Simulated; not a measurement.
# Hf_Al (+1) in a 54-atom cell of AlN (F-43m), part 2 of 2

How does the lattice of AlN (F-43m) respond to Hf_Al at charge +1, and which states lie at the filling edge? The model is a cell of 54 host atoms with 1 Al taken out and 1 Hf put in.

Plane-wave PAW DFT, r2SCAN; relaxation and single points of a defect supercell at fixed charge in a uniform background.

So far: The structure; Relaxing the atoms, r2SCAN.

## (2) Relaxing the atoms, r2SCAN (continued)

Level of this step: plane-wave PAW DFT, r2SCAN; relaxation of all atoms of a defect supercell at fixed charge in a uniform background; PAW set soft_1.

The steps of the relaxation:

```csv
step,energy less that of the first step (eV),largest force component (eV/Å)
1,0.0000,2.3728
2,-1.9528,0.9387
3,-2.3131,0.7085
4,-2.3645,0.1476
5,-2.3647,0.0623
6,-2.3673,0.0106
```

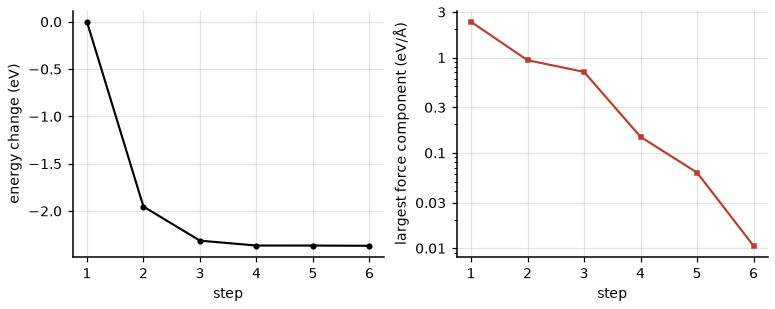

Energy and largest force along the relaxation.

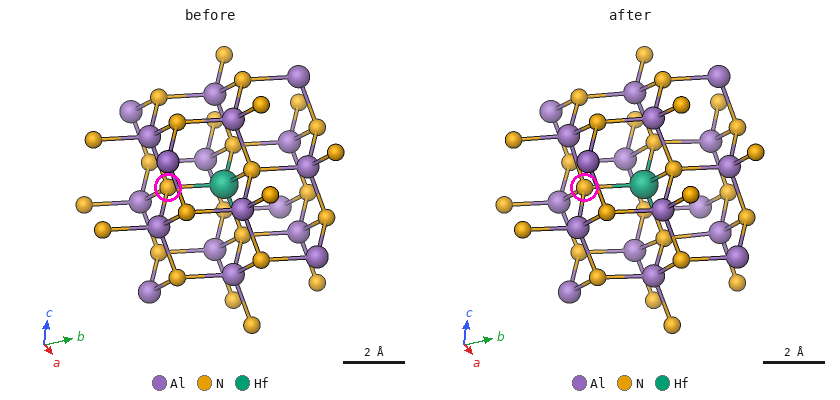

Before and after: the atoms that start within 5 Å of the centre. N30, which moves most, is ringed if it is among them.

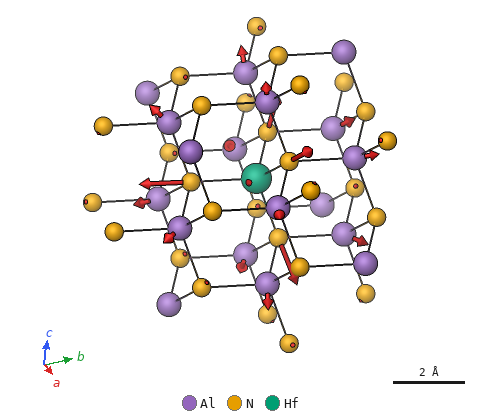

Displacements in the relaxation from the typed sites near the centre, exaggerated, the mean shift taken out; the longest in the cell stands for 0.12 Å.

The atoms that moved most (Å, from the sites as typed, ahead of the random displacement, the mean shift of all atoms taken out):

```csv
atom,dx,dy,dz,length
N30,-0.069,0.076,-0.069,0.124
N34,-0.069,-0.069,0.076,0.124
N18,0.076,-0.069,-0.069,0.123
N36,0.063,0.063,0.063,0.109
Al33,-0.038,-0.038,-0.007,0.054
Al29,-0.038,-0.007,-0.038,0.054
Al17,-0.006,-0.038,-0.038,0.054
Al51,-0.035,0.007,0.035,0.050
```

The largest force component ends at 0.0106 eV/Å, within the tolerance of 0.02 eV/Å. The energy fell by 2.37 eV, counted from the randomly displaced start.

Neighbours of Hf35 at the end:

```csv
atom,distance (Å)
N34,2.010
N30,2.010
N18,2.010
N36,2.019
Al29,3.128
Al33,3.129
Al17,3.129
Al47,3.139
Al51,3.139
Al25,3.139
Al21,3.139
Al13,3.140
Al5,3.140
Al53,3.146
Al31,3.146
Al23,3.146
```

## (3) Single point

The relaxed structure is kept and the sampling changed to a 2×2×2 shifted mesh. This run also reports how far each state near the gap is spread.

The sampling is now a 2×2×2 shifted mesh.

qp1.point/input.yaml

```yaml
crystal:
  checkpoint: "../qp1.relax.run"
  host: checkpoint
total_charge: 1
basis:
  ecutwfc: 500
  xc_grid: 2
hamiltonian:
  xc: r2scan
  pseudopotentials: { kind: paw, paw: { folder: soft_1 } }
kpoints:
  mp_grid: { grid: [2, 2, 2], shift: [0.5, 0.5, 0.5] }
scf:
  occupations: { method: fermi_dirac, width: 0.01 }
  max_iter: 60
output:
  forces: true
  eigenvalues: true
  charged_corrections:
    epsilon: 4.64
    static_epsilon: 8.51
    defect_position: [0.333333, 0.666667, 0.666667]
  eigenstates: { localisation: true }
  populations: true
  band_densities: [{ bands: [v1, v1] }, { bands: [c1, c1] }]
  write_density: true
  write_potential: true
  volumetric_format: npy
checkpoint:
  read: "../qp1.relax.run"
  write: "../qp1.point.run"
  compress: false
  write_wavefunctions: false
  write_every: 100000
```

Command:

```sh
> dft run input.yaml --threads 4 --pin off --max-ram 7536MiB --backend cpu --events-out ev --progress --plain --runs-dir out
```

Numbers of over 12 decimals in the logs are rounded to 6 here.

What it wrote:

```text
[...]
crystal.checkpoint: the structure is that of <dir>, a `relax` run, at its step 6: its result, under r2scan at a charge of 1 e; 54 atoms read, 0 with a starting moment; crystal.structure_sha256 for this input is
[...]
Crystal: 54 atoms, lattice volume = 563.102 Å³
Basis set: ecut = 500 eV, 14331 PW (Γ), exchange–correlation on 144×144×144 points (8 copies of the dense FFT grid, shifted against one another)
Bands: 173, of which v1, the nominal top of the filled ones, is band 119 counted from 1 (118 counted from 0)
Symmetry: 1 space group operations
[...]
k-points: 4 of 8 (time reversal used)
[...]
Stability of the state it starts from, as read at its close in the unpolarized treatment: not read negative (Ritz values of 1 − χ₀K, real part plus size of imaginary part, from 1.0 to 1.6, by its mixing steps under no symmetry)
[...]
SCF iter   7: F=-40270.169776 eV  HF=-40270.169776 eV  |F-HF|=1.66e-8  |Δ(HF+E_count)|=   1.24e-7  Δρ=4.52e-6  dr2=7.49e-8  dr2_τ=9.72e-9  ethr=4.20e-11  ⟨swp⟩=11.2  Hψ=4993  notcnv=0
SCF 1 converged in 7 iterations: F = -40270.169776 eV  dr2 = 7.49e-8
[...]
SCF converged after 7 iterations
Free energy (F): -40270.169776 eV
[...]
Internal energy: -40270.169776 eV  (E = F + TS)
E sigma→0 (E₀):  -40270.169776 eV
Fermi energy:    9.251542 eV
[...]
--- Forces (eV/Å), atoms counted from 1 ---
  atom   1  Al     0.03706516     0.04377307     0.04666210
  atom   2  N     -0.04265865    -0.04494851    -0.04492311
  [... 15 atoms left out ...]
  atom  18  N     -0.08378365    -0.06505144    -0.06535419
  [... 2 atoms left out ...]
  atom  21  Al     0.00494114     0.02992788     0.04666396
  [... 1 atom left out ...]
  atom  23  Al     0.04016992     0.02555512     0.04816036
  [... 6 atoms left out ...]
  atom  30  N     -0.06419744    -0.08194071    -0.06378182
  atom  31  Al     0.04385582     0.04745260     0.02939203
  [... 2 atoms left out ...]
  atom  34  N     -0.06681806    -0.06638516    -0.08241988
  atom  35  Hf     0.15469058     0.14433690     0.14548085
  atom  36  N     -0.06027549    -0.05588179    -0.05736316
  [... 14 atoms left out ...]
  atom  51  Al     0.02870659     0.01101387     0.04084266
  [... 1 atom left out ...]
  atom  53  Al     0.02169714     0.04261871     0.04447356
  [... 1 atom left out ...]
  max |Σ_I F_I| component: 1.18e-2 eV/Å
--- Charged-cell corrections in eV (Makov–Payne, q = +1.000 e, ε = 4.640 of the electrons, 8.510 with the ions) ---
[...]
E_corr1          = +0.542727  (monopole, q²α_M/2εL)
  F Makov-Payne    = n/a  (the rows are of the electrons' constant alone; dft place-levels tells what screens the charge)
[...]
--- Band table (eV) ---
[...]
[... further k-points left out ...]
--- Löwdin populations: 54 sites ---
  site symbol       q [e]
     0     Al      1.8790
     1      N      6.0389
  [... 15 atoms left out ...]
    17      N      5.9221
  [... 2 atoms left out ...]
    20     Al      1.8858
  [... 1 atom left out ...]
    22     Al      1.8851
  [... 6 atoms left out ...]
    29      N      5.9221
    30     Al      1.8852
  [... 2 atoms left out ...]
    33      N      5.9220
    34     Hf     24.7756
    35      N      5.9236
  [... 14 atoms left out ...]
    50     Al      1.8858
  [... 1 atom left out ...]
    52     Al      1.8852
  [... 1 atom left out ...]
  spilling = 0.007110 (of n_electrons = 238.000000)
--- Band densities, each state counted as filled ---
  window                                       electrons  max residual (eV)  cut levels
  bands: [v1, v1]                               2.000000            4.8e-10           1
  bands: [c1, c1]                               2.000000             2.9e-4           0
```

It took 49 s on 4 threads of Intel Xeon Platinum 8259CL at 2.50GHz (Skylake/Cascade Lake), shared host; peak memory 2.7 GiB.

Reading the cycles: dr2 is the Hartree energy of the density residual (eV), the measure of convergence; HF is the Harris–Foulkes estimate of the energy, which meets the free energy F at convergence.

Under r2SCAN at a 2×2×2 shifted mesh the largest force component on this structure is 0.15 eV/Å, so it isn't at rest in these settings.

States next to the filling edge at the first k-point, on the run's own zero (eigenstates.tsv). The participation number counts the atoms that a state is spread over, of 54; bands count from 0.

```csv
spin,band,energy (eV),occupation,participation,largest share on,share
both,113,6.826,2.00,26.6,N42,0.08
both,114,6.835,2.00,29.1,N48,0.05
both,115,6.933,2.00,33.2,N54,0.05
both,116,6.934,2.00,33.2,N32,0.05
both,117,7.149,2.00,27.5,N2,0.06
both,118,7.150,2.00,27.5,N40,0.06
both,119,11.995,0.00,24.4,Hf35,0.15
both,120,12.065,0.00,23.0,Hf35,0.16
both,121,12.065,0.00,23.0,Hf35,0.16
both,122,12.481,0.00,52.3,Hf35,0.03
both,123,12.644,0.00,8.2,Hf35,0.32
```

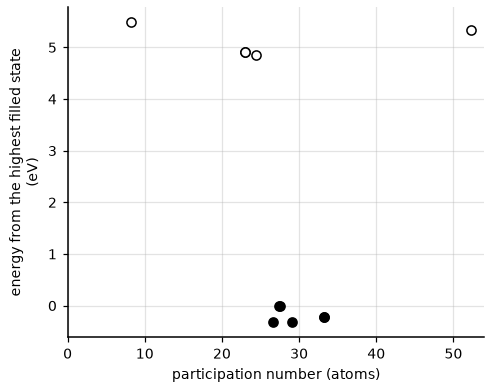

States next to the filling edge at the first k-point: energy against spread. Filled marks are occupied, open marks empty.

Under r2SCAN at the first k-point of a 2×2×2 shifted mesh, the highest filled state is spread over 27 of 54 atoms, and the lowest empty one, 4.85 eV above it, is spread over 24 of 54 atoms.

Valence electrons by atom (Löwdin), nearest atoms first, with the excess over far atoms of the same element, which can also hold differences between inequivalent host sites (the log counts sites from 0):

```csv
atom,distance from the centre (Å),electrons,excess
Hf35,0.01,24.776,-
N36,2.00,5.924,-0.120
N34,2.01,5.922,-0.121
N18,2.01,5.922,-0.121
N30,2.02,5.922,-0.121
Al53,3.13,1.885,0.008
Al23,3.13,1.885,0.008
Al31,3.13,1.885,0.008
```

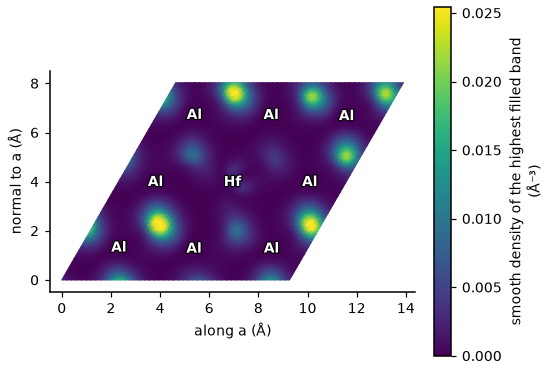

Smooth density of the highest filled band in the ac plane at fractional y = 0.667, through the centre, with atoms of Al and Hf within 0.45 Å of it.

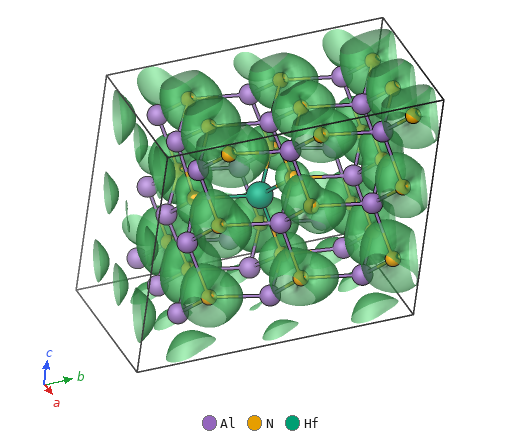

Surface of smooth density of the highest filled band = 0.007 Å⁻³, which holds about 70 % of the integral of its size.

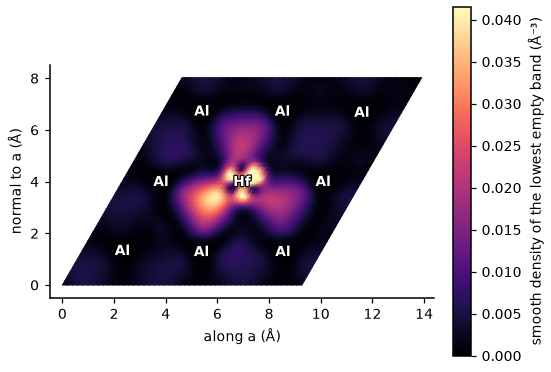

Smooth density of the lowest empty band in the ac plane at fractional y = 0.667, through the centre, with atoms of Al and Hf within 0.45 Å of it.

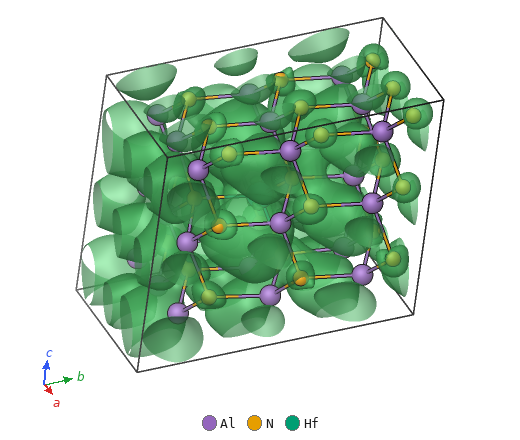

Surface of smooth density of the lowest empty band = 0.0036 Å⁻³, which holds about 70 % of the integral of its size.

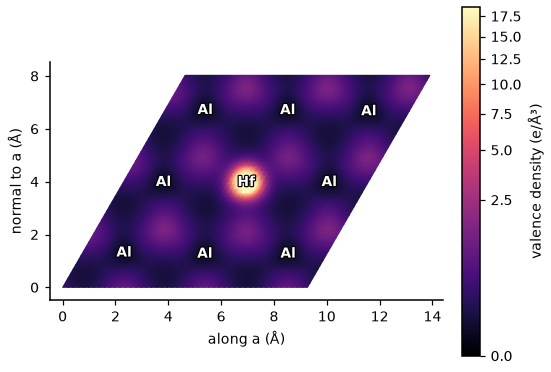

Valence density in the ac plane at fractional y = 0.667, through the centre, with atoms of Al and Hf within 0.45 Å of it. It is the smooth field of the valence electrons, not physical close to the nuclei. The colour scale is stretched toward low values.

From the caveats of place-levels on the r2SCAN run of this state at a 2×2×2 shifted mesh, each cut to its opening words:

- charge +1: it parts from the run at its places by a charge that spreads by about 2.1 Å along one vector (1.3 Å or more is wide), by its potential at epsilon 4.64, taken [...]

## (4) Outcome

```yaml
charge: +1
total_moment: none, the run has no spin polarisation
energy_gained_in_the_first_finished_relaxation_of_this_state_as_set_up: 2.37 eV, from the randomly displaced start
largest_displacement_from_the_ideal_sites: 0.12 Å
neighbours_of_hf35: N 2.01, N 2.01, N 2.01, N 2.02, Al 3.13, Al 3.13, Al 3.13, Al 3.14, Al 3.14, Al 3.14, Al 3.14, Al 3.14, Al 3.14, Al 3.15 Å
move_of_hf35_off_its_site: 0.02 Å
highest_filled_state_at_the_first_k_point: spread over 27 of 54 atoms
lowest_empty_state_at_the_first_k_point: 4.85 eV above it, spread over 24 of 54 atoms
```

What this shows: At charge +1 the cell relaxes by 2.37 eV from its start (a figure that depends in part on that start) in its first finished relaxation; after the last one (r2SCAN) atoms stand up to 0.12 Å from the ideal sites; at the first k-point the highest filled state is spread over 27 of 54 atoms and the lowest empty one lies 4.85 eV above it. place-levels (r2SCAN) holds charge +1 at 0 μB, and puts (+1/0) at 3.85 eV above the valence top, with a gap of 3.92 eV. The energy fell by 2.367 eV from the randomly displaced start; against the sites as typed, N30 ends farthest off, by 0.12 Å, once the mean shift is taken out. Against a neutral run at the same places, place-levels reads the difference in charge as wide (2.07 Å where it is widest against the cell, wide from 1.31 Å); the carrier so read can be that of either run. What this leaves open: r2SCAN makes the gap too small and tends to spread out bound carriers; spin–orbit coupling, which can matter with heavy atoms, is left out; force components of up to 0.15 eV/Å remain in a run at the final settings.

[Logs are printed without paths, hosts, clocks, repeated set-up lines and the standing remarks that a program may print on its own settings, such as how far it seeks lower states.]

[Hosts, paths, dates, database ids (printed as entryN), source tags and the programs' standing remarks are cut or masked in the printed files.]

[A defect's name tells the site on which it was built; relaxed atoms can leave that site.]

[For some hosts the program warned that the k-mesh of the response run may be too coarse for force constants and the static dielectric constant; such warnings are not shown here.]
